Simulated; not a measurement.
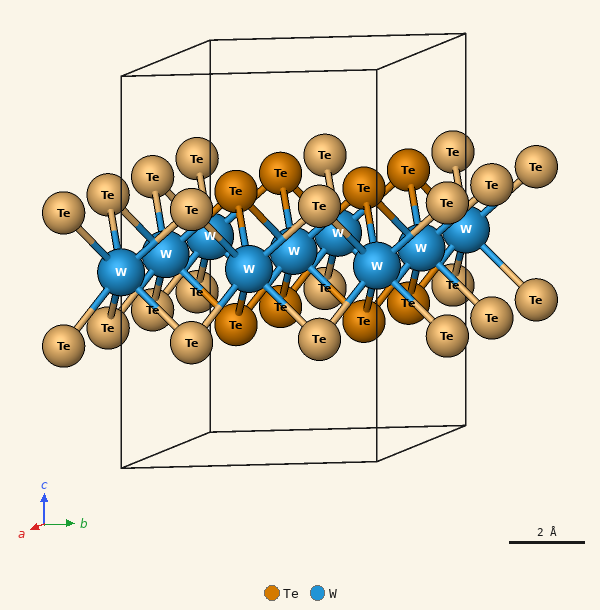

The structure (ball-and-stick view of the 2 × 2 repeat of the cell, with the vacuum cut short, seen slightly off an axis; neighbours outside the cell are drawn fainter).

# Single-point calculation of WTe2

WTe2 (3 atoms in the cell), computed with DFT LDA, scalar-relativistic, plane waves, PAW, no spin polarisation.

The structure was made by swapping elements on the sites of another compound; it need not be a known phase. It belongs to a series of runs on one base structure; here: band edges sought over the zone.

The input
```yaml
crystal:
  lattice:
    - [3.4735580133, 0.0, 0.0]
    - [-1.7367790067, 3.0081894811, 0.0]
    - [0.0, 0.0, 17.7038952142]
  atoms:
    - { symbol: Te, position: [0.3333333333, 0.6666666667, 0.898302409] }
    - { symbol: Te, position: [0.3333333333, 0.6666666667, 0.101697591] }
    - { symbol: W, position: [0.0, 0.0, 0.0] }
basis:
  ecutwfc: 420
kpoints:
  mp_grid: { grid: [12, 12, 2] }
  band_path: { path: [VBM, CBM], npoints: 2 }
hamiltonian:
  xc: lda
scf:
  occupations: { method: gaussian, width: 0.02 }
output:
  forces: true
  stress: true
  eigenvalues: true
checkpoint:
  read: start.run
  write: ck
  compress: false
  write_wavefunctions: false
  write_every: 100000
```

Launch command:
```bash
dft run input.yaml --threads 1 --pin off --max-ram 2560MiB --backend cpu --events-out ev --progress --plain --runs-dir out
```

What the program printed
```
Engine: dft, x86_64-unknown-linux-gnu
Pseudopotentials: kind: paw
Pseudopotential: Te, paw, valence charge 16, recommended cutoff 420 eV (normal), Te.paw
Pseudopotential: W, paw, valence charge 14, recommended cutoff 420 eV (normal), W.paw
Functional definition: SPW92
  exchange = slater_x
  correlation = pw_c
Crystal: 3 atoms, lattice volume = 184.990 Å³
Basis set: ecut = 420 eV, 3605 PW (Γ)
Bands: 28, of which v1, the nominal top of the filled ones, is band 23 counted from 1 (22 counted from 0)
Symmetry: 12 space group operations
Space group: P-6m2 (ITA 187), of the structure as read, at distance tolerance 5.7e-5 Å
k-points: 38 of 288 (time reversal used)
Non-local potential: Te, projectors of the file, l = 0: 2, l = 1: 2, l = 2: 2, l = 3: 2
Non-local potential: W, projectors of the file, l = 0: 3, l = 1: 2, l = 2: 2, l = 3: 1
PAW form: soft (Blöchl's): semilocal exchange-correlation on the pseudo side does not see the compensation charge
PAW frozen core: Te, regenerated for the run's functional, and the local potential with it (the file was generated under x = pbe(κ = 0.804, μ = 0.2195149727645171), c = pbe(β = 0.06672455060314922))
PAW frozen core: W, regenerated for the run's functional, and the local potential with it (the file was generated under x = pbe(κ = 0.804, μ = 0.2195149727645171), c = pbe(β = 0.06672455060314922))
PAW one-centre angular grid: Te, 590 points (default); XC on 64 Gauss nodes
PAW one-centre angular grid: W, 590 points (default); XC on 64 Gauss nodes
Initial density: read from a saved state, or passed on in memory by an earlier SCF of this step, an earlier step, the calling program or the single point that the run made first
Stability of the state it starts from, as read at its close in the unpolarized treatment: not read negative (Ritz values of 1 − χ₀K, real part plus size of imaginary part, from 1.1 to 1.3, by its mixing steps under the symmetry group of the SCF that read it)
Initial wavefunctions: pseudopotential atomic-orbital guess
Functional: x = slater, c = lda
iter 1 solved again at ethr=2.43e-7 eV; its pass at ethr=3.10e-3 eV (dr2=1.12e-4 eV) is discarded
SCF iter   1: F=—  HF=-23784.375429 eV  |F-HF|=—  |Δ(HF+E_count)|=         —  Δρ=4.75e-7  dr2=6.51e-10  ethr=2.43e-7  ⟨swp⟩=4.4  Hψ=9101  notcnv=0
eigensolver tolerance schedule: the retry pair's looser diagonalisation over-reported the residual by 171904.92 of it (diagonalisation noise at an unbounded share of the residual, at the tolerance the schedule requests for it); recorded, not acted on — ethr = c·dr2/N_el stays at c = 1.0e-1
preconditioner: auto → Resta (q_TF=auto, 2.164 Å⁻¹)  ε∞=3.2  [insulator: Δε(μ)=1.234 eV  Ē_g=7.746 eV  σ=0.020 eV  W_gap=1.00  n_scr=30 (ndim 8)  ℏωp=11.6 eV  f_vac=0.584  D(μ)=0.00/eV (n_scr^D=0)  ε∞_Penn≈3.2  vacuum switching on, ρ_ref=4.4e-3 e/Å³]
SCF iter   2: F=—  HF=-23784.375456 eV  |F-HF|=—  |Δ(HF+E_count)|=   2.71e-5  Δρ=3.25e-7  dr2=3.65e-10  ethr=1.41e-12  ⟨swp⟩=9.4  Hψ=5405  notcnv=0
SCF iter   3: F=-23784.375456 eV  HF=-23784.375456 eV  |F-HF|=7.28e-11  |Δ(HF+E_count)|=  8.73e-11  Δρ=1.66e-7  dr2=6.68e-11  ethr=1.00e-12  ⟨swp⟩=1.0  Hψ=2282  notcnv=0
SCF 1 converged in 3 iterations: F = -23784.375456 eV  dr2 = 6.68e-11
  greatest PAW one-centre occupation: 1.000 electrons in one spin orbital (limit 2), on the W atom at site 2 (counted from 0), in its partial waves of l = 0
NSCF: frozen V_eff on 7 k-points
NSCF: frozen V_eff on 7 k-points
NSCF: frozen V_eff on 4 k-points
NSCF: frozen V_eff on 4 k-points
NSCF: frozen V_eff on 7 k-points
NSCF: frozen V_eff on 1 k-points
NSCF: frozen V_eff on 1 k-points
NSCF: frozen V_eff on 3 k-points
SCF converged after 3 iterations
Free energy (F): -23784.375456 eV
Harris-Foulkes:  -23784.375456 eV  (|F-HF|=7.28e-11)
Internal energy: -23784.375456 eV  (E = F + TS)
E sigma→0 (E₀):  -23784.375456 eV
Fermi energy:    2.728355 eV
--- Per-component energies (eV) ---
  E_band       = -1090.765389
  E_kinetic    = 818.577884
  E_local      = -28549.721920  (includes V_loc(G=0)·N_el)
  E_nonlocal   = -601.228623
  E_hartree    = 14294.829395
  E_xc         = -514.052927
  E_vxc        = -450.440427  (∫ρ·V_xc dr)
  E_paw        = -17331.275351  (= ΣΔE_a)
  E_vpaw       = -897.610422  (= ΣTr[D̂ρ^β])
  E_aug_tail   = -0.000426  (compensation charges beyond the density's cutoff)
  E_ewald      = 8096.856036
  E_core_change = 1.640475  (= ΣΔE_core)
  E_smearing   = -0.000000  (= −TS)
  E_closure    = -0.000000  (closes the sum)
  Σ components = -23784.375456   (vs F -23784.375456, Δ=0.00e0)
--- Forces (eV/Å), atoms counted from 1 ---
  atom   1  Te     0.00000000    -0.00000000    -0.00575573
  atom   2  Te     0.00000000    -0.00000000     0.00575573
  atom   3  W      0.00000000     0.00000000     0.00000000
  max |Σ_I F_I| component: 8.33e-17 eV/Å
--- Stress (GPa, compression-positive) ---
       -0.036445      -0.000000      -0.000000
        0.000000      -0.036445      -0.000000
       -0.000000      -0.000000       0.017484
  P = ⅓ Tr σ = -0.0185 GPa (-0.185 kbar)
--- Band table (eV; the first three rows and the last of 38) ---
  k-point 0: bands = ["-71.6116", "-35.9019", "-35.8338", "-35.8338", "-34.3669", "-34.3669", "-34.3525", "-34.3525", "-34.3049", "-34.3049", "-34.2979", "-34.2881", "-34.2881", "-34.2879", "-11.2324", "-10.0083", "-3.6741", "0.0085", "0.3038", "0.3038", "1.2752", "1.2752", "1.4747", "5.4540", "5.4540", "5.7564", "5.7564", "6.1756"]
  k-point 1: bands = ["-71.6116", "-35.9019", "-35.8338", "-35.8338", "-34.3669", "-34.3669", "-34.3525", "-34.3525", "-34.3049", "-34.3049", "-34.2979", "-34.2881", "-34.2881", "-34.2879", "-11.2324", "-10.0083", "-3.6741", "0.0085", "0.3038", "0.3038", "1.2752", "1.2752", "1.4747", "5.4540", "5.4540", "5.7564", "5.7564", "6.2480"]
  k-point 2: bands = ["-71.6113", "-35.9035", "-35.8414", "-35.8362", "-34.3653", "-34.3652", "-34.3534", "-34.3515", "-34.3051", "-34.3035", "-34.2975", "-34.2886", "-34.2872", "-34.2870", "-11.1235", "-9.9381", "-3.5492", "-0.1400", "0.0312", "0.3960", "1.1206", "1.2830", "1.4755", "5.0650", "5.0913", "5.5345", "5.5750", "6.4239"]
  k-point 37: bands = ["-71.6066", "-35.9283", "-35.9247", "-35.9081", "-34.3537", "-34.3522", "-34.3492", "-34.3366", "-34.3122", "-34.3120", "-34.2750", "-34.2742", "-34.2729", "-34.2651", "-8.5199", "-8.3261", "-3.0375", "-2.8382", "-2.1038", "-1.1858", "-1.0708", "0.1993", "2.1115", "3.3452", "4.1853", "5.1820", "6.4027", "6.9281"]
```

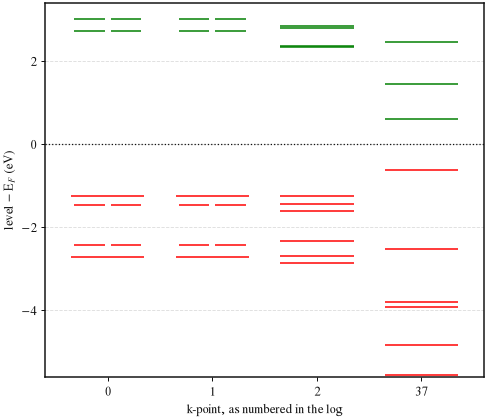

Kohn–Sham levels near the Fermi level (dotted) at the few k-points that the log prints; levels within 0.02 eV of each other stand side by side. Among these points the highest filled and lowest empty levels are 1.23 eV apart, which is the gap on the mesh.

Summary

```json
{"quantity": "outcome", "value": "converged"}
{"quantity": "space group (tolerance 0.01 Å)", "value": "P-6m2 (187)"}
{"quantity": "electrons treated", "value": "46"}
{"quantity": "free energy", "value": "−23784.3755 eV"}
{"quantity": "Fermi energy", "value": "2.728 eV"}
{"quantity": "gap on the k-point mesh", "value": "1.23 eV"}
{"quantity": "gap on the band path", "value": "1.23 eV"}
{"quantity": "pressure", "value": "−0.02 GPa"}
{"quantity": "largest force (length of the vector)", "value": "0.006 eV/Å"}
{"quantity": "hardware", "value": "1 thread of Intel Xeon @ 2.50GHz (Skylake/Cascade Lake), 189 GiB of memory available, shared host"}
{"quantity": "wall time", "value": "39 s"}
{"quantity": "peak memory", "value": "0.46 GiB"}
```

Remarks

Spin–orbit coupling is left out, which matters for W.
